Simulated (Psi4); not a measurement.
# wB97X-V/def2-TZVP run of C2H3F (SMILES C=CF)

Aim: the vertical singlet–triplet gap of C2H3F at wB97X-V/def2-TZVP, from 2 runs. 

The results are computed with Psi4 1.11.

4 further runs of the same task are left out: 2 that didn't finish, 2 set aside as unsound or not needed.

**The experiment to reproduce.**

From NIST CCCBDB, for the gas: dipole moment 1.43 D.

How close the calculation comes is told below.

### 1 The molecule

The species is C2H3F (6 atoms), meant as a singlet with charge 0. As SMILES, `C=CF`. Geometry: relaxed at PBE0-D4/def2-TZVP.

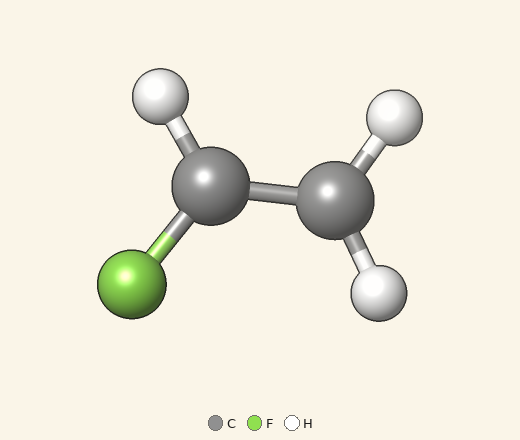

Viewed from a chosen angle; carbon grey, fluorine green, hydrogen white.

### 2 The energy at wB97X-V/def2-TZVP

c2h3f.xyz reads:

```xyz
6
C2H3F
C     -0.536200     0.076400    -0.442800
C      0.490000    -0.016300     0.376600
F      0.966200    -1.192400     0.795500
H     -1.043900    -0.803300    -0.816600
H     -0.880200     1.054100    -0.749700
H      1.046100     0.817400     0.790700
```

job.py reads:

```python
import psi4

psi4.set_memory('1600 MB')
psi4.set_num_threads(1)
psi4.core.set_output_file('psi4.out', False)

with open('c2h3f.xyz') as f:
    atoms = ''.join(f.readlines()[2:])
m = psi4.geometry('0 1\n' + atoms + 'symmetry c1')

psi4.set_options({
    'basis': 'def2-TZVP',
    'puream': True,
    'e_convergence': 1e-09,
    'd_convergence': 1e-08,
    'scf_type': 'pk',
    'dft_radial_points': 99,
    'dft_spherical_points': 590,
})

e_tot = psi4.energy('WB97X-V')
print(f'WB97X-V energy: {e_tot:.10f} Eh')
for k, v in sorted(psi4.core.scalar_variables().items()):
    print(f'{k:45s} {v:18.10f}')
```

On the command line:

```console
$ python job.py
```

psi4.out:

```text
[...]
  Running in c1 symmetry.
[...]
  Nuclear repulsion =   67.793297819280994
[...]
  Multiplicity = 1
[...]
  Nalpha       = 12
  Nbeta        = 12
[...]
    Number of basis functions: 111
[...]
   @RKS iter   1:  -177.72973562814502   -5.42710e-01   4.41181e-03 DIIS/ADIIS
[...]
   @RKS iter  11:  -177.83992828940544   -1.01750e-11   4.11361e-09 DIIS
[...]
    Orbital Energies [Eh]
    ---------------------
    Doubly Occupied:
       1A    -24.770016     2A    -10.355633     3A    -10.269618
       4A     -1.358236     5A     -0.906886     6A     -0.733313
       7A     -0.649992     8A     -0.600456     9A     -0.582375
      10A     -0.520062    11A     -0.485663    12A     -0.372458
[...]
  @RKS Final Energy:  -177.83992828940544
   => Energetics <=
    Nuclear Repulsion Energy =             67.7932978192809941
    One-Electron Energy =                -377.5726815435021990
    Two-Electron Energy =                 147.5532773795407309
    DFT Exchange-Correlation Energy =     -15.7119071200797151
    Empirical Dispersion Energy =           0.0000000000000000
    VV10 Nonlocal Energy =                  0.0980851753547302
    Total Energy =                       -177.8399282894054352
[...]
 Multipole Moments:
 ------------------------------------------------------------------------------------
     Multipole            Electronic (a.u.)      Nuclear  (a.u.)        Total (a.u.)
 ------------------------------------------------------------------------------------
 L = 1.  Multiply by 2.5417464519 to convert [e a0] to [Debye]
 Dipole X            :          2.2647324           -2.4216048           -0.1568724
 Dipole Y            :         -2.4821063            2.9732680            0.4911618
 Dipole Z            :          1.8858781           -2.0273148           -0.1414367
 Magnitude           :                                                    0.5346524
[...]
```

On the terminal:

```text
WB97X-V energy: -177.8399282894 Eh
CURRENT ENERGY                                   -177.8399282894
CURRENT REFERENCE ENERGY                         -177.8399282894
DD SOLVATION ENERGY                                 0.0000000000
DFT FUNCTIONAL TOTAL ENERGY                      -177.8399282894
DFT TOTAL ENERGY                                 -177.8399282894
DFT VV10 ENERGY                                     0.0980851754
DFT XC ENERGY                                     -15.7119071201
GRID ELECTRONS ALPHA                               11.9999999950
GRID ELECTRONS BETA                                11.9999999950
GRID ELECTRONS TOTAL                               23.9999999900
NUCLEAR REPULSION ENERGY                           67.7932978193
ONE-ELECTRON ENERGY                              -377.5726815435
PCM POLARIZATION ENERGY                             0.0000000000
PE ENERGY                                           0.0000000000
SCF ITERATION ENERGY                             -177.8399282894
SCF ITERATIONS                                     11.0000000000
SCF TOTAL ENERGY                                 -177.8399282894
TWO-ELECTRON ENERGY                               147.5532773795
XC GRID RADIAL POINTS                              99.0000000000
XC GRID SPHERICAL POINTS                          590.0000000000
XC GRID TOTAL POINTS                           335941.0000000000
```

It took 80 s on 1 thread of Intel Xeon Platinum 8375C at 2.90GHz (Ice Lake), shared host; peak memory 0.78 GiB.

### 3 The triplet, same level

calc.dat reads:

```
memory 1600 MB

molecule {
  0 3
  C     -0.536200     0.076400    -0.442800
  C      0.490000    -0.016300     0.376600
  F      0.966200    -1.192400     0.795500
  H     -1.043900    -0.803300    -0.816600
  H     -0.880200     1.054100    -0.749700
  H      1.046100     0.817400     0.790700
  units angstrom
  symmetry c1
  no_reorient
  no_com
}

set basis def2-TZVP
set reference uks
set puream true
set e_convergence 1e-09
set d_convergence 1e-08
set scf_type pk
set dft_radial_points 99
set dft_spherical_points 590
set maxiter 100

e, wfn = energy("wb97x-v", return_wfn=True)
```

On the command line:

```console
$ psi4 -n 1 calc.dat calc.out
```

calc.out:

```text
[...]
  Running in c1 symmetry.
[...]
  Nuclear repulsion =   67.793297819280994
[...]
  Multiplicity = 3
[...]
  Nalpha       = 13
  Nbeta        = 11
[...]
    Number of basis functions: 111
[...]
   @UKS iter   1:  -177.55427215431112   -3.67247e-01   4.16775e-03 DIIS/ADIIS
[...]
   @UKS iter  13:  -177.66812888555538   -2.13163e-12   2.78574e-09 DIIS
[...]
   @S^2 Observed:                2.005948550E+00
[...]
    Orbital Energies [Eh]
    ---------------------
    Alpha Occupied:
       1A    -24.781538     2A    -10.332777     3A    -10.284230
       4A     -1.366669     5A     -0.942526     6A     -0.745291
       7A     -0.656327     8A     -0.614987     9A     -0.608478
      10A     -0.532319    11A     -0.491659    12A     -0.444327
      13A     -0.201146
    Alpha Virtual:
      14A      0.146230    15A      0.159144    16A      0.180214
      17A      0.199946    18A      0.265961    19A      0.278687
      20A      0.282403    21A      0.357255    22A      0.367902
      23A      0.381141    24A      0.422440    25A      0.482112
[...]
  @UKS Final Energy:  -177.66812888555538
   => Energetics <=
    Nuclear Repulsion Energy =             67.7932978192809941
    One-Electron Energy =                -377.2786194413896510
    Two-Electron Energy =                 147.4580333050474508
    DFT Exchange-Correlation Energy =     -15.7389919826582627
    Empirical Dispersion Energy =           0.0000000000000000
    VV10 Nonlocal Energy =                  0.0981514141640892
    Total Energy =                       -177.6681288855553760
[...]
 Multipole Moments:
 ------------------------------------------------------------------------------------
     Multipole            Electronic (a.u.)      Nuclear  (a.u.)        Total (a.u.)
 ------------------------------------------------------------------------------------
 L = 1.  Multiply by 2.5417464519 to convert [e a0] to [Debye]
 Dipole X            :        -14.4626193           14.2496688           -0.2129505
 Dipole Y            :         18.0066849          -17.5797442            0.4269407
 Dipole Z            :        -11.4970571           11.3132234           -0.1838338
 Magnitude           :                                                    0.5112936
[...]
```

It took 1.8 min on 1 thread of Intel Xeon Platinum 8375C at 2.90GHz (Ice Lake), shared host; peak memory 0.78 GiB.

### 4 Results

At wB97X-V/def2-TZVP:

| quantity | value |
| --- | --- |
| singlet: total energy | -177.83993 Eh |
| singlet: dipole moment | 1.36 D |
| singlet: HOMO energy | -10.14 eV |
| singlet: LUMO energy | 2.58 eV |
| singlet: HOMO–LUMO gap | 12.71 eV |
| triplet: total energy | -177.66813 Eh |
| triplet: dipole moment | 1.30 D |
| triplet: HOMO energy (highest over α and β) | -5.47 eV |
| triplet: LUMO energy (lowest over α and β) | -2.00 eV |
| triplet: ⟨S²⟩ | 2.006 |
| vertical energy of the triplet above the singlet | 4.675 eV |

What this shows: At this shape the triplet lies 4.67 eV (451 kJ/mol) above the singlet. At wB97X-V/def2-TZVP: The measured dipole moment is 1.43 D (NIST CCCBDB); the computed value is 0.07 D (5 %) too low.
